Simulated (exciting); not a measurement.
# The Rb L₃ absorption edge of RbBr, electron and core hole interacting

RbBr in the cubic space group Fm3̄m; a = 6.854 Å. The absorbing Rb atom has six Br at 3.43 Å as nearest neighbours. The Rb L₃ edge comes from the Bethe–Salpeter equation on LDA bands in exciting, an all-electron program, with 34 empty bands on 3 × 3 × 3 k-points and a Lorentzian half width of 0.64 eV. The curves differ in how much of the interaction between the excited electron and the core hole they keep.

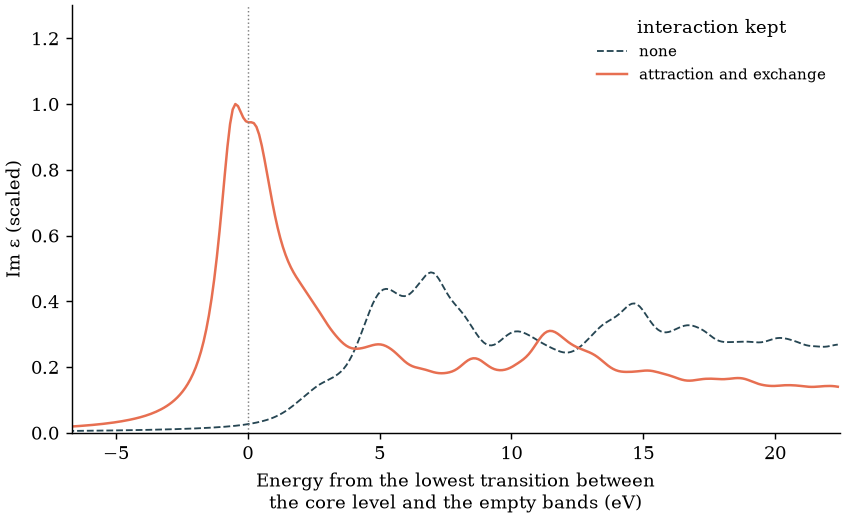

In the range drawn the curve without any interaction is highest at 7.0 eV, the one with the full interaction at −0.4 eV. Of the absorption drawn, the part below 3 eV rises from 5 to 46 %: the attraction between the electron and the hole moves weight down. The maximum at −0.4 eV lies under the onset: there the electron is bound to the core hole. On 27 k-points such energies aren't converged. Leaving out the exchange part of the interaction changes the curve by at most 1 % of its height. Small wiggles at higher energy come partly from the coarse mesh. The computed onset is no measured edge energy, so only energy differences are shown.

Wall times in the study that this comes from, which may hold more runs than are used here (exciting, LDA, LAPW, RbBr, 2 atoms, k-mesh 3×3×3), on shared hosts:

| run | empty bands | hardware | runs | wall time |
| --- | --- | --- | --- | --- |
| SCF | – | 4 MPI ranks of Arm Neoverse V2 | 2 | 14 to 20 s each |
| core-level BSE | 34 | 4 MPI ranks of Arm Neoverse V2 | 1 | 5.5 min |
| independent-particle core spectrum, from stored matrix elements | 34 | 4 threads of Arm Neoverse V2 | 1 | 1.5 s |
| core-level BSE without exchange, from stored matrix elements | 34 | 4 threads of Arm Neoverse V2 | 1 | 24 s |

Each time is that of one step. Some steps read the files of earlier runs, which need not all be listed here.
